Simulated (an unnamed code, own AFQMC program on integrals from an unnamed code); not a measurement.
# CH₅Cl₂GaSe (singlet): quantum Monte Carlo beside coupled cluster, def2-SVP, part 2 of 2

unnamed code, Gaussian basis, and an in-house AFQMC program on its integrals; all values are calculated; def2-SVP, frozen cores. Earlier steps stand in the parts before.

## (9) B2PLYP (unrestricted)

in.yaml

```yaml
crystal:
  periodic: [false, false, false]
  atoms:
    - {symbol: C, position_ang: [-1.382161, -0.649927, -0.017643]}
    - {symbol: Ga, position_ang: [0.549299, -0.814474, -0.264554]}
    - {symbol: Cl, position_ang: [1.772640, -1.798285, 1.245952]}
    - {symbol: Cl, position_ang: [1.399730, -0.903894, -2.268197]}
    - {symbol: Se, position_ang: [1.568998, 1.645353, 0.254515]}
    - {symbol: H, position_ang: [-1.853192, -1.624858, -0.215378]}
    - {symbol: H, position_ang: [-1.620725, -0.354515, 1.014361]}
    - {symbol: H, position_ang: [-1.804496, 0.085510, -0.717642]}
    - {symbol: H, position_ang: [0.838699, 1.919494, 1.503539]}
    - {symbol: H, position_ang: [0.614209, 2.444296, -0.532053]}
basis:
  gaussian: {orbitals: def2-SVP}
magnetization: {spin_polarized: true, initial_magnetization: 0}
hamiltonian: {xc: {name: B2PLYP}}
correlation: {electrons: outside_noble_gas}
```

Launch:

```console
dft run in.yaml --threads 1 --pin off --events-out ev --progress --plain --max-ram 8192MiB --backend cpu
```

The program printed, cut to the lines that bear on the results:

```text
Functional definition: B2PLYP
  name "B2PLYP"
  cite "Grimme, J. Chem. Phys. 124, 034108 (2006) doi:10.1063/1.2148954"
  cite "Becke, Phys. Rev. A 38, 3098 (1988) doi:10.1103/PhysRevA.38.3098"
  cite "Lee, Yang & Parr, Phys. Rev. B 37, 785 (1988) doi:10.1103/PhysRevB.37.785"
[...]
1351 factors; integrals over basis functions are off by at most 9.9e-4 eV
[...]
mean field -143833.86412914 eV, -5285.7970126511 hartree, gradient 2.0e-6 eV, S^2 0.000000; 0 other end points of the search recorded, 0 dependent functions left out
39 core orbitals not correlated: weight in the atoms' cores, before any rotation towards them, 0.961 or more for the frozen orbitals, at most 0.041 for the correlated occupied ones
reference -143833.86430178 eV, -5285.7970189957 hartree; 16, 16 occupied and 84, 84 virtual orbitals, 1351 factors
second order -20.28247766 eV of doubles, -0.00000000 eV of singles
Total energy: -143839.34057075 eV, -5285.9982681683 hartree
```

Wall time 14 s (1 thread of AMD EPYC 7R13 (Zen 3), shared host); peak memory 0.72 GiB.

From the report: ⟨S²⟩ of the determinant 0.000 (pure singlet: 0.00).

## (10) CCSD(T) on RHF

in.yaml, as its differences from that of step 9:

```diff
@@ -14,5 +14,4 @@
 basis:
-  gaussian: {orbitals: def2-SVP}
-magnetization: {spin_polarized: true, initial_magnetization: 0}
-hamiltonian: {xc: {name: B2PLYP}}
-correlation: {electrons: outside_noble_gas}
+  gaussian: {orbitals: "def2-QZVPP.json"}
+magnetization: {spin_polarized: false}
+correlation: {method: ccsd_t, electrons: outside_noble_gas}
```

Launch:

```console
dft run in.yaml --threads 1 --pin off --events-out ev --progress --plain --max-ram 24576MiB --backend cuda --devices 0, --max-vram 18GiB
```

The program printed, cut to the lines that bear on the results:

```text
Functional definition: HF
  name "HF"
  cite "Fock, Z. Phys. 61, 126 (1930) doi:10.1007/BF01340294"
  parent pbe
[...]
3227 factors; integrals over basis functions are off by at most 9.1e-4 eV
[...]
mean field -143762.21014556 eV, -5283.1637773234 hartree, gradient 1.3e-6 eV, S^2 0.000000; 0 other end points of the search recorded, 0 dependent functions left out
39 core orbitals not correlated: weight in the atoms' cores, before any rotation towards them, 0.980 or more for the frozen orbitals, at most 0.022 for the correlated occupied ones
reference -143762.21014556 eV, -5283.1637773234 hartree; 16, 16 occupied and 470, 470 virtual orbitals, 3227 factors
second order -23.83451407 eV of doubles, -0.00000000 eV of singles
cycle   1  -24.89176119 eV  change    -1.1e0 eV  update   9.1e-2
[...]
cycle   8  -25.49202010 eV  change   -2.2e-6 eV  update   3.6e-5
perturbative correction -1.13495301 eV, -0.0417087538 hartree
Total energy: -143788.83711867 eV, -5284.1423005366 hartree
```

It took 100 s on 1 × NVIDIA H100 80GB HBM3 with 1 thread of AMD EPYC 7R13 (Zen 3), shared host; peak host memory 3.1 GiB.

From the report: correlation -26.6270 eV; T1 0.009; largest double amplitude 0.04.

## (11) Phaseless AFQMC, CISD trial on RHF

It reads the integrals that the CCSD(T) run on this determinant wrote.

Launch:

```console
afqmc ham --method phaseless --trial cisd --walkers 2600 --populations 20 --least-time 60 --time-step 0.005 --steps-per-block 50 --equilibration-blocks 28 --max-blocks 4000 --target-error 0.00034 --factor-cut 1e-05 --seed 307 --release-times 0.21,0.42,0.63,0.9 --release-step 0.03 --release-every 5 --taylor-order 6
```

The program printed:

```text
orbitals 100  electrons 16 16  factors 892 of 1351
reference energy -5282.14454821 Eh
CCSD correlation -0.67072447 Eh in 9 cycles, weight of the determinant in the CISD state 0.7689
energy of the start -5282.815272 Eh
 block  time / (1/Eh)  mean weight  energy / Eh
     1     0.250  0.9998  -5282.782214
     2     0.500  0.9998  -5282.792550
     3     0.750  0.9998  -5282.806227
     4     1.000  1.0000  -5282.812634
     5     1.250  1.0000  -5282.819467
     6     1.500  0.9996  -5282.824960
     7     1.750  0.9992  -5282.826724
     8     2.000  1.0005  -5282.828802
     9     2.250  1.0007  -5282.830597
    10     2.500  1.0002  -5282.829866
    11     2.750  0.9997  -5282.830821
    13     3.250  0.9999  -5282.834193
    15     3.750  0.9999  -5282.834127
    17     4.250  0.9999  -5282.833711
    19     4.750  1.0003  -5282.833464
    21     5.250  0.9999  -5282.833830
    23     5.750  0.9994  -5282.835908
    25     6.250  1.0003  -5282.834383
    27     6.750  0.9998  -5282.836896
    29     7.250  0.9998  -5282.835900
    31     7.750  1.0002  -5282.836908
    33     8.250  0.9997  -5282.832873
    35     8.750  1.0001  -5282.832620
    37     9.250  0.9999  -5282.833729
    39     9.750  1.0000  -5282.833739
    41    10.250  1.0002  -5282.835333
    43    10.750  1.0000  -5282.835795
    45    11.250  1.0001  -5282.833388
    47    11.750  1.0006  -5282.835489
    49    12.250  0.9997  -5282.834144
    51    12.750  1.0005  -5282.834191
    53    13.250  0.9999  -5282.833682
    55    13.750  1.0006  -5282.834507
    57    14.250  1.0002  -5282.836165
    59    14.750  0.9998  -5282.834164
    61    15.250  1.0001  -5282.835097
    63    15.750  1.0002  -5282.833802
    65    16.250  1.0003  -5282.831684
    67    16.750  0.9997  -5282.830290
    69    17.250  1.0004  -5282.832058
    71    17.750  1.0000  -5282.832081
    73    18.250  0.9997  -5282.831806
    75    18.750  1.0000  -5282.832066
    77    19.250  1.0008  -5282.835065
    79    19.750  1.0004  -5282.831686
    81    20.250  1.0002  -5282.832793
    83    20.750  1.0000  -5282.832980
    85    21.250  1.0009  -5282.831820
    87    21.750  0.9998  -5282.832910
error from the spread of 20 populations
released: time / (1/Eh)  energy / Eh  error  mean overlap
  0.21  -5282.833976  0.000376  0.9955
  0.42  -5282.834412  0.000373  0.9897
  0.63  -5282.834443  0.000348  0.9908
  0.90  -5282.833765  0.000592  0.9998
energy -5282.833602 +/- 0.000319 Eh
```

Energy -143753.2256 ± 0.0087 eV. The run doesn't count as converged. Caveats: constraint bias not in the error; halves of the run differ.

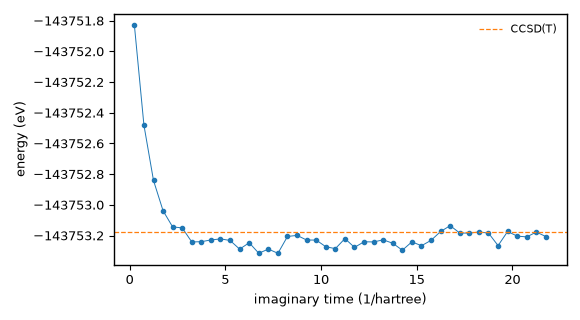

Block energies along the walk.

## (12) Phaseless AFQMC, single-determinant trial on RHF

It reads the integrals that the CCSD(T) run on this determinant wrote.

Launch:

```console
afqmc ham --method phaseless --trial hf --walkers 2600 --populations 20 --least-time 40 --time-step 0.005 --steps-per-block 20 --equilibration-blocks 112 --max-blocks 4000 --target-error 0.0017000000000000001 --factor-cut 1e-05 --seed 2966 --taylor-order 6
```

The program printed:

```text
orbitals 100  electrons 16 16  factors 892 of 1351
reference energy -5282.14454821 Eh
CCSD correlation -0.67072447 Eh in 9 cycles, weight of the determinant in the CISD state 0.7689
energy of the start -5282.144548 Eh
 block  time / (1/Eh)  mean weight  energy / Eh
     1     0.100  1.0032  -5282.298089
     2     0.200  1.0037  -5282.410184
     3     0.300  1.0050  -5282.499919
     4     0.400  1.0048  -5282.572280
     5     0.500  1.0041  -5282.624110
     6     0.600  1.0033  -5282.668999
     7     0.700  1.0027  -5282.706229
     8     0.800  1.0021  -5282.729679
     9     0.900  1.0021  -5282.750513
    10     1.000  1.0012  -5282.764596
    17     1.700  1.0003  -5282.803387
    25     2.500  1.0005  -5282.833577
    33     3.300  0.9995  -5282.826029
    41     4.100  1.0001  -5282.836448
    49     4.900  0.9997  -5282.843656
    57     5.700  0.9990  -5282.837985
    65     6.500  1.0001  -5282.831781
    73     7.300  1.0002  -5282.831757
    81     8.100  1.0008  -5282.827868
    89     8.900  0.9992  -5282.829208
    97     9.700  0.9996  -5282.841619
   105    10.500  0.9997  -5282.834286
   113    11.300  1.0001  -5282.841142
   121    12.100  1.0009  -5282.841618
   129    12.900  1.0000  -5282.835956
   137    13.700  0.9992  -5282.838930
   145    14.500  0.9998  -5282.841909
   153    15.300  1.0003  -5282.834159
   161    16.100  0.9996  -5282.845341
   169    16.900  0.9997  -5282.845906
   177    17.700  1.0005  -5282.832885
   185    18.500  1.0000  -5282.835875
   193    19.300  1.0000  -5282.836981
   201    20.100  1.0001  -5282.826582
   209    20.900  0.9994  -5282.838657
   217    21.700  0.9996  -5282.835169
   225    22.500  1.0008  -5282.842887
   233    23.300  1.0001  -5282.848167
   241    24.100  1.0000  -5282.843415
   249    24.900  1.0004  -5282.833973
   257    25.700  1.0000  -5282.838980
   265    26.500  1.0003  -5282.835088
   273    27.300  0.9998  -5282.846480
   281    28.100  0.9996  -5282.837995
   289    28.900  1.0000  -5282.835282
   297    29.700  1.0003  -5282.827576
   305    30.500  1.0000  -5282.844527
   313    31.300  0.9999  -5282.838204
   321    32.100  0.9999  -5282.831817
   329    32.900  0.9994  -5282.834029
error from the spread of 20 populations
energy -5282.838341 +/- 0.001644 Eh
```

Energy -143753.3546 ± 0.0447 eV. Caveats: constraint bias not in the error.

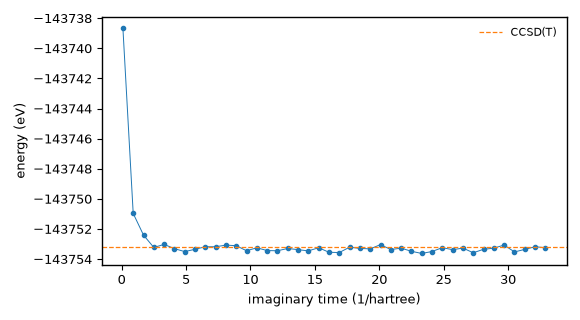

Block energies along the walk.

## (13) UHF

in.yaml, as its differences from that of step 10:

```diff
@@ -14,4 +14,5 @@
 basis:
-  gaussian: {orbitals: "def2-QZVPP.json"}
-magnetization: {spin_polarized: false}
-correlation: {method: ccsd_t, electrons: outside_noble_gas}
+  gaussian: {orbitals: def2-SVP}
+magnetization: {spin_polarized: true, initial_magnetization: 0}
+hamiltonian: {xc: hf}
+output: {orbitals: {seedname: orbitals}}
```

Launch:

```console
dft run in.yaml --threads 1 --pin off --events-out ev --progress --plain --max-ram 24576MiB --backend cuda --devices 0, --max-vram 18GiB
```

The program printed:

```text
Functional definition: HF
  name "HF"
  cite "Fock, Z. Phys. 61, 126 (1930) doi:10.1007/BF01340294"
  parent pbe
  exchange = exact_x
  correlation = 0
1351 factors; integrals over basis functions are off by at most 9.9e-4 eV
mean field evaluation 1: about -143731.8931 eV, gradient 2.0e1 eV
mean field evaluation 2: about -143731.9254 eV, gradient 2.0e1 eV
mean field evaluation 4: about -143734.4386 eV, gradient 2.4e0 eV
mean field evaluation 8: about -143734.4755 eV, gradient 2.0e-4 eV
mean field -143734.47550847 eV, -5282.1445482096 hartree, gradient 2.7e-5 eV, S^2 0.000000; 0 other end points of the search recorded, 0 dependent functions left out
reference -143734.47550847 eV, -5282.1445482096 hartree; 55, 55 occupied and 84, 84 virtual orbitals, 1351 factors
Total energy: -143734.47550847 eV, -5282.1445482096 hartree
```

Run time: 2 s. Hardware: 1 × NVIDIA H100 80GB HBM3 with 1 thread of AMD EPYC 7R13 (Zen 3), shared host; peak host memory 2.4 GiB.

From the report: ⟨S²⟩ of the determinant 0.000 (pure singlet: 0.00).

## (14) All levels side by side

On the RHF determinant, counted from CCSD(T) (a yardstick, not exact):

| level | energy (eV) | from CCSD(T) (kcal/mol) | statistical error (kcal/mol) |
| --- | --- | --- | --- |
| HF | -143734.4755 | +431.22 |  |
| MP2 | -143751.0029 | +50.09 |  |
| CCSD | -143752.7268 | +10.34 |  |
| CCSD(T) | -143753.1751 | 0.00 |  |
| Phaseless AFQMC, single-determinant trial, step 0.005, 2600 walkers | -143753.3546 | -4.14 | 1.03 |

The functionals' totals stand on their own zeros and serve differences with other points: PBE -143842.020 eV; r2SCAN -143869.417 eV; PBE0 -143847.727 eV; B3LYP -143874.879 eV; wB97M-V -143863.482 eV; B2PLYP -143839.341 eV.

## (15) What came out

What follows sums up all 2 parts.

| quantity | value |
| --- | --- |
| Phaseless AFQMC, single-determinant trial on RHF from CCSD(T) | -4.14 ± 1.03 kcal/mol |

**Reading.** Error bars are statistical and leave out the constraint, the time step and what remains of the start.
